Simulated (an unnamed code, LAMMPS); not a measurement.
# Amorphous Hg30S30 (60 atoms): atom by atom

The starting structure: 60 atoms (30 Hg, 30 S) placed at random at 7.35 g/cm³, melted at 2500 K for 10 ps at fixed volume with the Stillinger-Weber II-VI potential (Zhou et al., Phys. Rev. B 88, 085309 (2013)). Quenched from 2500 K to 300 K at 5 K/ps and fixed volume, held 5 ps, then minimised at fixed cell.

Calculated values (unnamed code, Kohn-Sham DFT, PBE, PAW (set soft_2, large core), plane waves; cutoff 420 eV, Γ point, gaussian smearing of 0.025 eV; density 7.35 g/cm³) for the frame at 212 fs of a trajectory (instantaneous temperature 469 K).

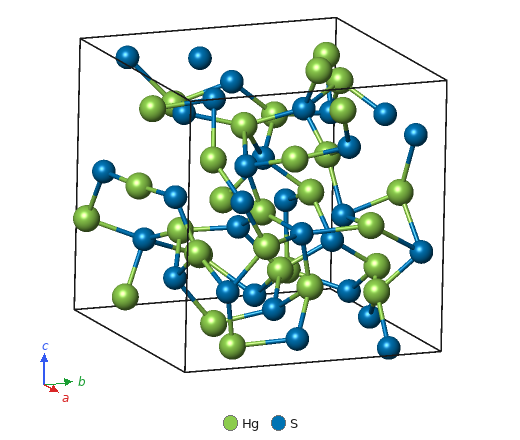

The structure (mercury green, sulfur blue). Bonds to atoms that aren't drawn are left out.

Extended XYZ; positions in Å, forces in eV/Å:

```xyz
60
Lattice="11.639 0.000 0.000 0.000 11.639 0.000 0.000 0.000 11.639" Properties=species:S:1:pos:R:3:forces:R:3 pbc="T T T"
Hg 8.499 10.995 6.155 0.015 0.058 0.203
Hg 10.993 3.874 4.959 -0.228 -0.154 -0.092
Hg 9.242 5.849 8.148 -0.526 -0.198 -0.076
Hg 11.156 7.146 10.586 -0.494 0.231 0.175
Hg 5.595 11.286 2.281 -0.277 -0.152 -0.279
Hg 10.715 8.729 5.418 -0.609 -0.141 0.012
Hg 0.869 0.088 4.102 -0.040 -0.142 -0.175
Hg 9.413 2.055 8.447 -0.264 0.788 0.008
Hg 3.950 3.023 4.082 0.536 0.136 0.087
Hg 9.331 9.664 2.178 0.141 -0.079 0.041
Hg 5.947 3.755 0.493 -0.378 0.090 -0.205
Hg 1.189 5.123 2.235 -0.080 0.194 -1.132
Hg 6.890 8.351 7.603 1.269 0.358 -1.556
Hg 1.658 8.931 1.396 0.532 -0.385 0.023
Hg 2.038 1.417 0.908 -0.164 0.563 -0.541
Hg 3.798 8.986 5.228 0.174 -0.478 -0.240
Hg 4.675 5.499 8.565 -0.103 -0.349 0.018
Hg 0.098 11.184 10.076 -0.671 0.466 0.562
Hg 7.173 0.227 10.269 0.758 0.037 0.891
Hg 1.141 3.836 8.804 -0.126 0.222 -0.117
Hg 6.889 7.880 11.254 -0.042 -0.023 0.381
Hg 4.692 0.768 6.333 -0.921 -0.364 0.224
Hg 4.996 7.149 2.303 -0.110 -0.249 -0.103
Hg 3.679 10.258 9.892 0.099 0.465 0.376
Hg 1.679 5.921 4.646 0.861 0.675 1.311
Hg 1.451 8.288 8.062 0.172 -0.465 0.221
Hg 7.108 5.351 5.425 -0.160 0.277 -1.471
Hg 7.870 2.109 4.087 0.742 0.208 -0.438
Hg 9.688 2.992 0.441 0.489 0.008 0.474
Hg 9.404 6.585 2.651 -0.157 0.048 -0.352
S 5.401 11.593 8.745 -0.872 -0.546 -0.636
S 0.380 2.006 10.761 -0.163 0.018 0.207
S 5.312 7.924 9.247 -0.654 -0.495 0.895
S 7.187 5.938 1.227 -0.145 0.567 -0.056
S 4.967 5.206 4.298 0.012 0.600 -0.031
S 11.359 2.565 7.037 0.650 0.339 0.047
S 9.731 6.015 5.044 -0.016 -0.092 -0.005
S 8.096 8.598 5.255 0.043 0.549 1.455
S 10.054 11.341 3.931 -0.375 -0.366 0.284
S 5.812 2.006 2.549 0.224 0.233 -0.305
S 9.337 11.286 8.795 -0.083 -0.573 -0.366
S 10.144 2.527 2.911 -0.968 0.201 0.172
S 1.634 6.233 9.681 0.019 -0.312 -0.478
S 3.339 11.025 0.722 0.153 -0.898 -0.151
S 6.950 1.450 6.329 0.935 0.039 -0.495
S 3.537 3.924 11.312 0.511 -0.711 -1.514
S 1.840 2.308 3.270 -0.653 -0.419 0.216
S 10.797 5.454 0.820 -0.002 -0.167 -0.069
S 1.559 10.796 7.998 0.033 -0.417 0.302
S 1.234 8.970 4.292 0.177 0.175 -0.452
S 7.361 10.234 0.602 0.037 -0.403 -0.309
S 3.189 7.051 6.703 -0.194 -0.199 -0.730
S 3.071 6.846 0.804 -0.489 0.250 0.585
S 11.186 9.454 0.218 -0.026 0.007 -0.028
S 7.791 2.742 10.628 0.061 -0.224 -0.456
S 7.378 4.447 7.531 0.298 -0.731 1.979
S 2.204 0.245 6.418 0.800 0.487 -0.540
S 5.623 9.213 3.576 -0.268 0.033 0.472
S 3.764 3.155 9.061 -0.049 1.172 1.628
S 9.686 8.111 8.598 0.566 0.239 0.149
```

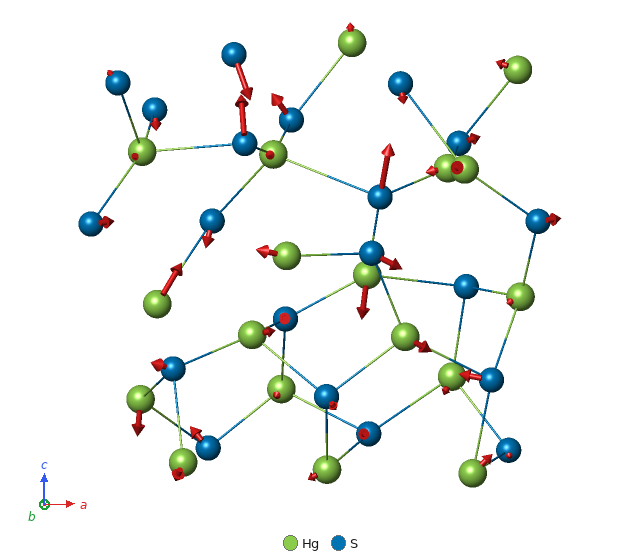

The forces as arrows, the longest 2.13 eV/Å. Drawn is a slice 7 Å thick, seen along the normal of the ac plane. Bonds to atoms that aren't drawn are left out.

The quench rate of 5 K/ps is many orders above laboratory rates, so the cell is likely richer in defects and strain than a real sample. The network of bonds at the start is that of the classical potential that made the cell. Only the Γ point is sampled, in a cell whose shortest periodic width is 12 Å.

The r.m.s. force component is 0.517 eV/Å; the longest force, 2.13 eV/Å, acts on S56. The energy lies 77.1 meV/atom below that of the first step of this run.

Cost of the run (unnamed code, dynamics of 142 steps, PBE, HgS, 60 atoms, k-mesh 1×1×1, cutoff 420 eV): 22 min of wall time on 4 threads of Arm Neoverse V1, shared host.

[Logs are printed without paths, hosts, clocks, repeated set-up lines and the standing remarks that a program may print on its own settings, such as how far it seeks lower states.]

[Hosts, paths, dates, database ids (printed as entryN), source tags and the programs' standing remarks are cut or masked in the printed files.]
